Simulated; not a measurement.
# Sr$_{2}$RuN$_{3}$: field-gradient calculation (part 1 of 2)

- system: Sr$_{2}$RuN$_{3}$ (C2/c, 24 atoms in the cell)
- method: DFT, PBE, plane-wave PAW, default files, scalar-relativistic, spin-polarised

The structure derives from a Materials Project entry. Figures and captions count atoms from 1; the log counts them from 0 in places.

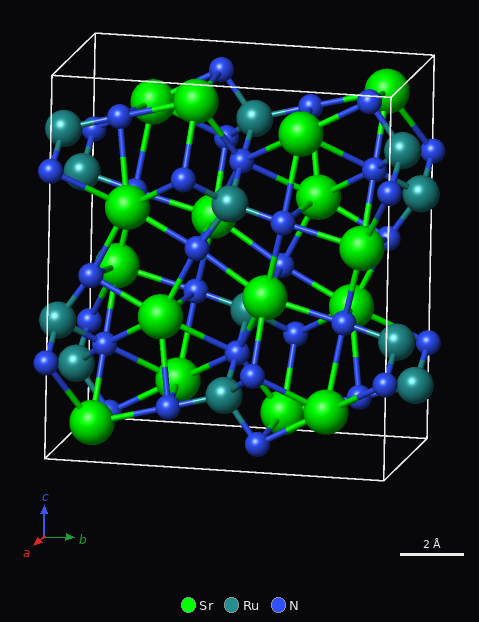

*The input geometry (ball-and-stick view of the cell 2 times as large as that of the calculation, set on its symmetry axes, seen slightly off an axis).*

## Input file
```yaml
crystal:
  lattice:
    - [2.7792245064, -5.631492428, 0.0]
    - [2.7792245064, 5.631492428, 0.0]
    - [-0.9315088281, 0.0, 12.5117177168]
  atoms:
    - { symbol: Sr, position: [0.423081, 0.019163, 0.356806] }
    - { symbol: Sr, position: [0.980837, 0.576919, 0.143194] }
    - { symbol: Sr, position: [0.576919, 0.980837, 0.643194] }
    - { symbol: Sr, position: [0.019163, 0.423081, 0.856806] }
    - { symbol: Sr, position: [0.655792, 0.87011, 0.074234] }
    - { symbol: Sr, position: [0.12989, 0.344208, 0.425766] }
    - { symbol: Sr, position: [0.344208, 0.12989, 0.925766] }
    - { symbol: Sr, position: [0.87011, 0.655792, 0.574234] }
    - { symbol: Ru, position: [0.276656, 0.269734, 0.168669], spin: 2.0 }
    - { symbol: Ru, position: [0.730266, 0.723344, 0.331331], spin: 2.0 }
    - { symbol: Ru, position: [0.723344, 0.730266, 0.831331], spin: 2.0 }
    - { symbol: Ru, position: [0.269734, 0.276656, 0.668669], spin: 2.0 }
    - { symbol: "N", position: [0.3926735, 0.6073265, 0.25] }
    - { symbol: "N", position: [0.6073265, 0.3926735, 0.75] }
    - { symbol: "N", position: [0.465978, 0.137983, 0.131521] }
    - { symbol: "N", position: [0.862017, 0.534022, 0.368479] }
    - { symbol: "N", position: [0.534022, 0.862017, 0.868479] }
    - { symbol: "N", position: [0.137983, 0.465978, 0.631521] }
    - { symbol: "N", position: [0.343882, 0.155017, 0.544231] }
    - { symbol: "N", position: [0.844983, 0.656118, 0.955769] }
    - { symbol: "N", position: [0.656118, 0.844983, 0.455769] }
    - { symbol: "N", position: [0.155017, 0.343882, 0.044231] }
    - { symbol: "N", position: [0.0013515, 0.9986485, 0.25] }
    - { symbol: "N", position: [0.9986485, 0.0013515, 0.75] }
magnetization:
  spin_polarized: true
kpoints:
  mp_grid: { grid: [6, 6, 3] }
scf:
  occupations: { method: fermi_dirac, width: 0.02 }
hamiltonian:
  xc: pbe
  pseudopotentials: { kind: paw }
output:
  forces: true
  stress: true
  populations: true
  efg:
    quadrupole_moments_barn: { Sr: 0.305, Ru: 0.079, "N": 0.02044 }
    contact_densities: true
```

Command:
```bash
dft run input.yaml --threads 2 --pin off --max-ram 5120MiB --backend cpu --events-out ev --progress --plain --runs-dir out
```

## Output
```
Sr, Ru: output.efg is read without spin–orbit coupling, which moves field gradients at and beside such atoms by some per cent and up to a factor of two; PAW files take it under magnetization.noncollinear and magnetization.spin_orbit
Engine: dft, aarch64-unknown-linux-gnu
Pseudopotentials: kind: paw
Pseudopotential: Sr, paw, valence charge 10, recommended cutoff 420 eV (normal), Sr.paw
Pseudopotential: Ru, paw, valence charge 16, recommended cutoff 420 eV (normal), Ru.paw
Pseudopotential: N, paw, valence charge 5, recommended cutoff 420 eV (normal), N.paw
Functional definition: PBE
  parameter kappa = 0.804
  parameter beta = 0.06672455060314922
  exchange = pbe_x(kappa = kappa, mu = beta*pi^2/3)
  correlation = pbe_c(beta = beta)
Crystal: 24 atoms, lattice volume = 391.646 Å³
Basis set: ecut = 420 eV, 7673 PW (Γ), exchange–correlation on 90×90×180 points (8 copies of the dense FFT grid, shifted against one another)
Bands: 130, of which v1, the nominal top of the filled ones, is band 102 counted from 1 (101 counted from 0)
Symmetry: 4 space group operations
Space group: C2/c (ITA 15), of the structure as read, at distance tolerance 7.3e-5 Å
Magnetic group: BNS 15.85 (UNI 92), of the structure as read, at distance tolerance 7.3e-5 Å
k-points: 34 of 108
Non-local potential: Sr, projectors of the file, l = 0: 3, l = 1: 2, l = 2: 2
Non-local potential: Ru, projectors of the file, l = 0: 3, l = 1: 2, l = 2: 2, l = 3: 1
Non-local potential: N, projectors of the file, l = 0: 2, l = 1: 2, l = 2: 1
PAW form: soft (Blöchl's): semilocal exchange-correlation on the pseudo side does not see the compensation charge
PAW one-centre angular grid: Sr, 110 points (default); XC on 64 Gauss nodes
PAW one-centre angular grid: Ru, 590 points (default); XC on 64 Gauss nodes
PAW one-centre angular grid: N, 110 points (default); XC on 64 Gauss nodes
Initial density: superposition of atomic densities (chi_scale 0.1, normalization cell, long waves kept (reshape's long-wave potential 0.10 eV rms))
Starting moments: Σ|m| = 8 μB on 4 of 24 sites
Initial wavefunctions: pseudopotential atomic-orbital guess
Functional: x = pbe(κ = 0.804, μ = 0.2195149727645171), c = pbe(β = 0.06672455060314922)
SCF iter   1: F=—  HF=-56505.530024 eV  |F-HF|=—  |Δ(HF+E_count)|=         —  Δρ=9.72e-2 (↑9.72e-2 ↓5.21e-2)  dr2=1.95e2  dr2_m=2.52e0  M=2.548 μB ∫|m|=3.489 μB  β_m=0.30  ethr=3.10e-3  ⟨swp⟩=9.2  Hψ=44701  notcnv=0  defer=222
Mixer restart at iter 1: flushing history
preconditioner: auto → Kerker (q_TF=auto, 2.447 Å⁻¹)  [metal: Δε(μ)=0.002 eV  Ē_g=12.679 eV  σ=0.020 eV  W_gap=0.02  n_scr=100 (ndim 8)  ℏωp=23.4 eV  f_vac=0.000  D(μ)=14.21/eV (n_scr^D=116)]
spin=Collinear: Kerker preconditioning applied to the charge; magnetization (m = ρ↑ − ρ↓) channel mixes plain (no charge-response kernel on spin).
SCF iter   2: F=—  HF=-56497.344977 eV  |F-HF|=—  |Δ(HF+E_count)|=    8.19e0  Δρ=5.79e-2 (↑5.79e-2 ↓2.31e-2)  dr2=6.56e1  dr2_m=1.79e0  M=1.597 μB ∫|m|=2.158 μB  β_m=0.46  ethr=3.10e-3  ⟨swp⟩=4.8  Hψ=19808  notcnv=0  defer=1261
SCF iter   3: F=—  HF=-56485.583790 eV  |F-HF|=—  |Δ(HF+E_count)|=    1.18e1  Δρ=1.91e-2 (↑1.58e-2 ↓1.91e-2)  dr2=5.00e0  dr2_m=3.79e-1  M=0.887 μB ∫|m|=1.043 μB  β_m=0.64  ethr=3.10e-3  ⟨swp⟩=5.6  Hψ=21983  notcnv=0  defer=1171
SCF iter   4: F=—  HF=-56485.739831 eV  |F-HF|=—  |Δ(HF+E_count)|=   1.56e-1  Δρ=8.68e-3 (↑5.97e-3 ↓8.68e-3)  dr2=1.45e0  dr2_m=4.02e-2  M=0.494 μB ∫|m|=0.554 μB  β_m=0.66  ethr=2.45e-3  ⟨swp⟩=3.3  Hψ=16927  notcnv=0  defer=1141
SCF iter   5: F=—  HF=-56486.099104 eV  |F-HF|=—  |Δ(HF+E_count)|=   3.59e-1  Δρ=3.98e-3 (↑3.96e-3 ↓3.98e-3)  dr2=2.57e-1  dr2_m=3.15e-3  M=0.296 μB ∫|m|=0.323 μB  β_m=0.64  ethr=7.12e-4  ⟨swp⟩=3.2  Hψ=13948  notcnv=0  defer=1143
SCF iter   6: F=—  HF=-56486.114614 eV  |F-HF|=—  |Δ(HF+E_count)|=   1.55e-2  Δρ=2.09e-3 (↑1.83e-3 ↓2.09e-3)  dr2=9.66e-2  dr2_m=1.07e-3  M=0.240 μB ∫|m|=0.258 μB  β_m=0.78  ethr=1.26e-4  ⟨swp⟩=3.3  Hψ=13904  notcnv=0  defer=1138
SCF iter   7: F=—  HF=-56486.114284 eV  |F-HF|=—  |Δ(HF+E_count)|=   3.30e-4  Δρ=1.05e-3 (↑9.58e-4 ↓1.05e-3)  dr2=2.68e-2  dr2_m=2.20e-4  M=0.135 μB ∫|m|=0.147 μB  β_m=0.72  ethr=4.74e-5  ⟨swp⟩=3.1  Hψ=13458  notcnv=0  defer=1139
SCF iter   8: F=—  HF=-56486.111322 eV  |F-HF|=—  |Δ(HF+E_count)|=   2.96e-3  Δρ=5.44e-4 (↑5.44e-4 ↓5.27e-4)  dr2=6.30e-3  dr2_m=1.08e-4  M=0.091 μB ∫|m|=0.102 μB  β_m=0.74  ethr=1.31e-5  ⟨swp⟩=2.8  Hψ=13364  notcnv=0  defer=1139
SCF iter   9: F=—  HF=-56486.113680 eV  |F-HF|=—  |Δ(HF+E_count)|=   2.36e-3  Δρ=3.20e-4 (↑3.20e-4 ↓2.80e-4)  dr2=2.69e-3  dr2_m=4.48e-5  M=0.061 μB ∫|m|=0.068 μB  β_m=0.87  ethr=3.09e-6  ⟨swp⟩=2.0  Hψ=12177  notcnv=0  defer=1137
SCF iter  10: F=—  HF=-56486.114287 eV  |F-HF|=—  |Δ(HF+E_count)|=   6.07e-4  Δρ=2.33e-4 (↑2.33e-4 ↓1.98e-4)  dr2=1.02e-3  dr2_m=9.81e-6  M=0.028 μB ∫|m|=0.031 μB  β_m=0.72  ethr=1.32e-6  ⟨swp⟩=2.0  Hψ=12655  notcnv=0  defer=1137
SCF iter  11: F=—  HF=-56486.114177 eV  |F-HF|=—  |Δ(HF+E_count)|=   1.11e-4  Δρ=1.75e-4 (↑1.42e-4 ↓1.75e-4)  dr2=5.61e-4  dr2_m=5.38e-6  M=0.019 μB ∫|m|=0.021 μB  β_m=0.58  ethr=5.02e-7  ⟨swp⟩=2.0  Hψ=12249  notcnv=0  defer=1137
SCF iter  12: F=—  HF=-56486.114207 eV  |F-HF|=—  |Δ(HF+E_count)|=   3.02e-5  Δρ=5.59e-5 (↑4.51e-5 ↓5.59e-5)  dr2=5.08e-5  dr2_m=3.23e-6  M=0.016 μB ∫|m|=0.017 μB  β_m=0.79  ethr=2.75e-7  ⟨swp⟩=2.0  Hψ=11183  notcnv=0  defer=1137
SCF iter  13: F=—  HF=-56486.114237 eV  |F-HF|=—  |Δ(HF+E_count)|=   3.03e-5  Δρ=3.19e-5 (↑3.19e-5 ↓3.07e-5)  dr2=2.30e-5  dr2_m=8.51e-7  M=0.008 μB ∫|m|=0.009 μB  β_m=0.90  ethr=2.49e-8  ⟨swp⟩=2.0  Hψ=11580  notcnv=0  defer=1137
SCF iter  14: F=—  HF=-56486.114237 eV  |F-HF|=—  |Δ(HF+E_count)|=   8.02e-8  Δρ=1.79e-5 (↑1.79e-5 ↓1.43e-5)  dr2=4.50e-6  dr2_m=1.16e-7  M=0.003 μB ∫|m|=0.004 μB  β_m=0.95  ethr=1.13e-8  ⟨swp⟩=2.0  Hψ=12538  notcnv=0  defer=1137
SCF iter  15: F=—  HF=-56486.114240 eV  |F-HF|=—  |Δ(HF+E_count)|=   2.32e-6  Δρ=7.87e-6 (↑7.87e-6 ↓6.57e-6)  dr2=9.02e-7  dr2_m=4.37e-8  M=0.002 μB ∫|m|=0.002 μB  β_m=0.93  ethr=2.20e-9  ⟨swp⟩=2.0  Hψ=12520  notcnv=0  defer=1137
SCF iter  16: F=—  HF=-56486.114240 eV  |F-HF|=—  |Δ(HF+E_count)|=   5.64e-8  Δρ=4.21e-6 (↑4.21e-6 ↓3.64e-6)  dr2=1.87e-7  dr2_m=2.43e-8  M=0.001 μB ∫|m|=0.001 μB  β_m=0.97  ethr=4.42e-10  ⟨swp⟩=2.0  Hψ=12312  notcnv=0  defer=1137
SCF iter  17: F=—  HF=-56486.114240 eV  |F-HF|=—  |Δ(HF+E_count)|=   1.19e-8  Δρ=2.61e-6 (↑2.09e-6 ↓2.61e-6)  dr2=7.31e-8  dr2_m=8.72e-9  M=0.001 μB ∫|m|=0.001 μB  β_m=0.98  ethr=9.18e-11  ⟨swp⟩=2.0  Hψ=12636  notcnv=0  defer=1137
SCF iter  18: F=—  HF=-56486.114240 eV  |F-HF|=—  |Δ(HF+E_count)|=   1.17e-8  Δρ=2.15e-6 (↑1.76e-6 ↓2.15e-6)  dr2=6.30e-8  dr2_m=2.55e-9  M=0.000 μB ∫|m|=0.000 μB  β_m=0.86  ethr=3.59e-11  ⟨swp⟩=2.1  Hψ=13130  notcnv=0  defer=1137
SCF iter  19: F=—  HF=-56486.114240 eV  |F-HF|=—  |Δ(HF+E_count)|=   4.58e-9  Δρ=7.48e-7 (↑7.48e-7 ↓5.11e-7)  dr2=3.83e-9  dr2_m=7.67e-10  M=0.000 μB ∫|m|=0.000 μB  β_m=0.85  ethr=3.09e-11  ⟨swp⟩=2.0  Hψ=12334  notcnv=0  defer=1137
SCF iter  20: F=-56486.114240 eV  HF=-56486.114240 eV  |F-HF|=1.64e-9  |Δ(HF+E_count)|=  4.66e-10  Δρ=3.68e-7 (↑3.68e-7 ↓2.91e-7)  dr2=2.17e-9  dr2_m=9.80e-11  M=0.000 μB ∫|m|=0.000 μB  ethr=1.88e-12  ⟨swp⟩=14.1  Hψ=47667  notcnv=0
SCF 1 converged in 20 iterations: F = -56486.114240 eV  dr2 = 2.17e-9
  greatest PAW one-centre occupation: 0.998 electrons in one spin orbital (limit 2), on the Ru atom at site 11 (counted from 0), in its partial waves of l = 0
```

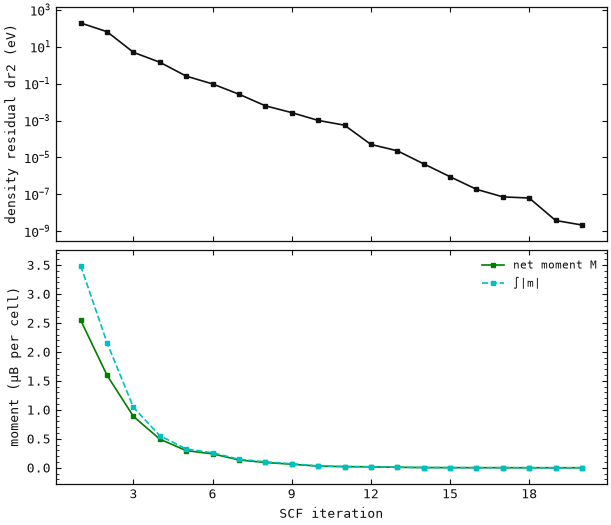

*Convergence of the self-consistent field: density residual dr2 and magnetic moment against the SCF iteration.*

The residual falls at every step. The net moment goes from 2.5 to 0.0 μB per cell, and ∫|m| falls to zero.

```
WARN: the starting moments were not kept: the SCF closed with an absolute magnetisation of 1.3e-4 μB, where they sum to 8 μB in size (4 sites). That is at most 0.1 of that sum. Measured as dr2_m measures the in/out step, that magnetisation stands 1.1e-9 eV from none, at or under the dr2_threshold of 1.0e-7 eV: it is no larger than a step whose dr2_m would equal this threshold. The system may hold no moment; this SCF shows only that its start led to no more than that. To try another start: raise the starting moments (crystal.atoms[].spin, magnetization.per_species, magnetization.initial_magnetization, or on a non-collinear deck that types none of these the spinor_matrix: blocks that start its atoms; where the total moment is fixed, keep their sum and leave initial_magnetization as it is; typed ones take the place of any that the run laid by itself, positive ones on a crystal's lanthanoids without a Hubbard term where scf.initial_density.shell_occupations: [] is typed) or, if the notice of its spin-set hold's release reads "site moments contracting" or "site moments show no strong build", lengthen the hold (scf.mixing.spin_hold: { on: { confirm: 4 } }). Each may lead to a state that holds a moment. A second SCF, from the converged charge density, with the starting moments and any scf.initial_density.shell_occupations laid on it anew, would have followed, and was not run: the deck does not ask for one (magnetization.retry_lost_moments is false, the default). To let it run, set magnetization.retry_lost_moments: true and run the deck again, where that key's refused combinations let it; where memory then withholds it, that run's warning says so.
SCF converged after 20 iterations
Magnetization: 0.0001 μB (102.0001 up, 101.9999 down)
Absolute magnetization: 0.0001 μB (∫|ρ↑−ρ↓|, with the PAW one-centre terms)
Spin contamination: 0.0000 ħ² per cell (⟨S²⟩ above its minimum at these occupations)
Per-site moments (μB) at R_I (Å): [(1.8087224944938635e-7, 1.0754450220417864), (1.8087224940872853e-7, 1.0754450220417864), (1.8087224950804929e-7, 1.0754450220417864), (1.8087224940780818e-7, 1.0754450220417864), (2.2240069207027954e-7, 1.0964849604359777), (2.2240069203658394e-7, 1.096484960435978), (2.22400692117527e-7, 1.0964849604359777), (2.2240069187736416e-7, 1.096484960435978), (1.1025575749658028e-5, 0.7742698147493263), (1.1025575749614819e-5, 0.7742698147493267), (1.1025575749650601e-5, 0.7742698147493267), (1.1025575749566538e-5, 0.7742698147493262), (2.528913076549404e-6, 0.8246424708525915), (2.5289130765507396e-6, 0.8246424708525915), (1.717578086803902e-6, 0.7742698147493263), (1.7175780868178618e-6, 0.7742698147493267), (1.7175780869248812e-6, 0.7742698147493267), (1.7175780868792405e-6, 0.7742698147493262), (6.124484356959216e-6, 0.7869962034504969), (6.124484357033732e-6, 0.7869962034504965), (6.124484356994012e-6, 0.7869962034504967), (6.124484356997552e-6, 0.7869962034504971), (1.0995223756136616e-6, 0.7802523049033667), (1.099522375635641e-6, 0.7802523049033667)]
Free energy (F): -56486.114240 eV
Harris-Foulkes:  -56486.114240 eV  (|F-HF|=1.64e-9)
Internal energy: -56486.094887 eV  (E = F + TS)
E sigma→0 (E₀):  -56486.104563 eV
Entropy (-TS):   -0.019353 eV (-0.806 meV/atom)
Fermi energy:    11.094204 eV
--- Per-component energies (eV) ---
  E_band       = -1397.204036
  E_kinetic    = 5553.443473
  E_local      = -16636.687485  (includes V_loc(G=0)·N_el)
  E_nonlocal   = 3532.381449
  E_hartree    = 5372.498336
  E_xc         = -2866.576198
  E_vxc        = -3165.053906  (∫ρ·V_xc dr)
  E_paw        = -36916.122959  (= ΣΔE_a)
  E_vpaw       = -1426.285477  (= ΣTr[D̂ρ^β])
  E_aug_tail   = 0.000233  (compensation charges beyond the density's cutoff)
  E_ewald      = -14525.031735
  E_smearing   = -0.019353  (= −TS)
  E_closure    = -0.000000  (closes the sum)
  Σ components = -56486.114240   (vs F -56486.114240, Δ=0.00e0)
--- Forces (eV/Å), atoms counted from 1 ---
  atom   1  Sr     0.01098775    -0.01043072     0.00916245
  atom   2  Sr    -0.01098775    -0.01043072    -0.00916245
  atom   3  Sr    -0.01098775     0.01043072    -0.00916245
  atom   4  Sr     0.01098775     0.01043072     0.00916245
  atom   5  Sr    -0.00372363    -0.00388092    -0.02859413
  atom   6  Sr     0.00372363    -0.00388092     0.02859413
  atom   7  Sr     0.00372363     0.00388092     0.02859413
  atom   8  Sr    -0.00372363     0.00388092    -0.02859413
  atom   9  Ru    -0.00268287    -0.13081434    -0.10473963
  atom  10  Ru     0.00268287    -0.13081434     0.10473963
  atom  11  Ru     0.00268287     0.13081434     0.10473963
  atom  12  Ru    -0.00268287     0.13081434    -0.10473963
  atom  13  N      0.00000000    -0.24929414     0.00000000
  atom  14  N      0.00000000     0.24929414     0.00000000
  atom  15  N     -0.05529643     0.41887927     0.10260649
  atom  16  N      0.05529643     0.41887927    -0.10260649
  atom  17  N      0.05529643    -0.41887927    -0.10260649
  atom  18  N     -0.05529643    -0.41887927     0.10260649
  atom  19  N      0.01000821     0.12831324     0.21884262
  atom  20  N     -0.01000821     0.12831324    -0.21884262
  atom  21  N     -0.01000821    -0.12831324    -0.21884262
  atom  22  N      0.01000821    -0.12831324     0.21884262
  atom  23  N      0.00000000    -0.01318976     0.00000000
  atom  24  N      0.00000000     0.01318976     0.00000000
  max |Σ_I F_I| component: 5.55e-17 eV/Å
--- Stress (GPa, compression-positive) ---
       -1.152962       0.000000       0.072077
        0.000000      -2.174259       0.000000
        0.072077       0.000000      -1.589548
  P = ⅓ Tr σ = -1.6389 GPa (-16.389 kbar)
```

Timing: the run behind this (24 atoms in its input) took 6.7 min on 2 threads of Arm Neoverse V1, with a peak memory of 2.5 GiB. The host was shared with other jobs. The program was a development build.
